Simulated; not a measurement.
**CH₂ClNSi: reading failed and doubtful runs**

Aim: try 2 inputs for CH₂ClNSi as typed, read how each ends, and find what has to change.

The runs use an electronic-structure code, Gaussian basis; the settings change from run to run.

## 1. The geometry

The geometry comes from an earlier relaxation with PBE0-D4/def2-TZVP; it is a stationary point.

SMILES `ClC1=N[SiH2]1`, 6 atoms, charge 0, spin multiplicity 1.

Atoms are counted from 1 here; the program's logs count them from 0.

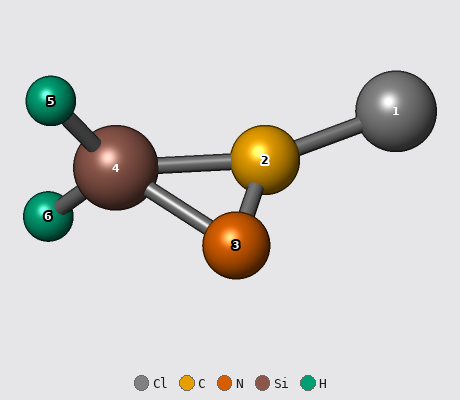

The structure; chlorine grey, carbon amber, nitrogen orange, silicon brown, hydrogen teal; atoms are numbered from 1 in the order of the file.

## 2. Input 1

in.yaml

```yaml
crystal:
  periodic: [false, false, false]
  atoms:
    - {symbol: Cl, position_ang: [-1.274518, -2.162837, 0.200871]}
    - {symbol: C, position_ang: [-0.328919, -0.845820, 0.062765]}
    - {symbol: N, position_ang: [0.939015, -0.828468, 0.137292]}
    - {symbol: Si, position_ang: [0.338212, 0.618165, -0.117698]}
    - {symbol: H, position_ang: [0.245256, 1.318245, -1.500960]}
    - {symbol: H, position_ang: [0.186270, 1.641404, 1.225322]}
basis:
  gaussian: {orbitals: cc-pVDZ}
hamiltonian: {xc: {name: r2SCAN0}}
accuracy: high
relax: {f_tol: 0.0001, max_steps: 1}
output: {forces: true}
```

Command:

```
dft run in.yaml --threads 2 --pin off --events-out ev --progress --plain --max-ram 4352MiB
```

Standard output:

```text
Functional definition: r2SCAN0
  name "r2SCAN0"
  cite "Bursch, Neugebauer, Ehlert & Grimme, J. Chem. Phys. 156, 134105 (2022) doi:10.1063/5.0086040"
  cite "Furness, Kaplan, Ning, Perdew & Sun, J. Phys. Chem. Lett. 11, 8208 (2020) doi:10.1021/acs.jpclett.0c02405"
  cite "Furness, Kaplan, Ning, Perdew & Sun, J. Phys. Chem. Lett. 11, 9248 (2020) doi:10.1021/acs.jpclett.0c03077"
  parent r2scan
  parameter a = 0.25
  parameter k0 = 0.174
  parameter k1 = 0.065
  parameter a1 = 4.9479
  exchange = (1 - a)*r2scan_x(k0 = k0, k1 = k1, a1 = a1) + a*exact_x
  correlation = r2scan_c
1756 factors; integrals over basis functions are off by at most 2.3e-9 eV
mean field evaluation 1: about -22947.4855 eV, gradient 4.9e1 eV
mean field evaluation 2: about -22938.0528 eV, gradient 7.7e1 eV
mean field evaluation 4: about -22952.6852 eV, gradient 6.5e0 eV
mean field evaluation 8: about -22952.9126 eV, gradient 1.8e-1 eV
mean field evaluation 16: about -22952.9127 eV, gradient 7.3e-6 eV
mean field -22952.91271456 eV, -843.5039842169 hartree, gradient 3.0e-8 eV, S^2 0.000000; 0 other end points of the search recorded, 0 dependent functions left out
the calculation of the forces begins
reference -22952.91271506 eV, -843.5039842355 hartree; 23, 23 occupied and 51, 51 virtual orbitals, 1756 factors
relax step   1: F+E_penalty+E_count = -22952.91271456 eV  Δ(F+E_penalty+E_count) = +0.000e0 eV  max|allowed force component| = 1.305e1 eV/Å  Δτ_max = 0.0000 Å  (32 SCF iters, accepted)
Error: geometry relaxation did not converge after 1 steps: max|allowed force component| = 1.31e1 eV/Å (threshold 1.0e-4). Raise `relax.max_steps` over both its present limit and 1, loosen `relax.f_tol`, or start from a geometry closer to equilibrium. Where this run's directory can be resumed (`checkpoint.write`), a resume goes on for up to `relax.max_steps` more
```

Wall time 7 s (2 threads of Arm Neoverse V2, shared host).

What is wrong: The run did not converge. The relaxation is allowed too few steps for its threshold. The start was also shaken off the relaxed geometry, so there is far to go. Its coordinates are also moved off the relaxed structure. Fix: raise relax.max_steps.

## 3. Input 2

in.yaml

```yaml
crystal:
  periodic: [false, false, false]
  atoms:
    - {symbol: Cl, position_ang: [-1.232233, -2.329301, 0.030696]}
    - {symbol: C, position_ang: [-0.265542, -0.920305, 0.026581]}
    - {symbol: N, position_ang: [0.989554, -0.796100, 0.131494]}
    - {symbol: Si, position_ang: [0.170658, 0.797247, -0.045186]}
    - {symbol: H, position_ang: [0.300661, 1.512459, -1.329255]}
    - {symbol: H, position_ang: [0.078902, 1.672001, 1.139570]}
basis:
  gaussian: {orbitals: def2-SVPD, nuclear_model: gaussian}
magnetization: {spin_polarized: true, initial_magnetization: 3}
hamiltonian: {xc: {name: PBE-QIDH}}
```

Launched as before.

Standard output:

```text
Error: a molecule whose nuclei and cores have a total charge of 46 cannot have a net charge of 0 together with 3 unpaired electrons
```

Run time: 0.05 s. Hardware: 2 threads of Arm Neoverse V2, shared host.

Diagnosis: The program refused the input. The number of unpaired electrons doesn't fit the electron count. To mend it, make charge and initial_magnetization agree: an even electron count takes an even number of unpaired electrons.

## 4. Summary

| input | level | ended | cause | time |
| --- | --- | --- | --- | --- |
| 1 | r2SCAN0/cc-pVDZ | not converged | the relaxation is allowed too few steps for its threshold | 7 s |
| 2 | PBE-QIDH/def2-SVPD | refused | the number of unpaired electrons doesn't fit the electron count | 0.05 s |

In words: 1 not converged, 1 refused. A refusal costs no computing time.
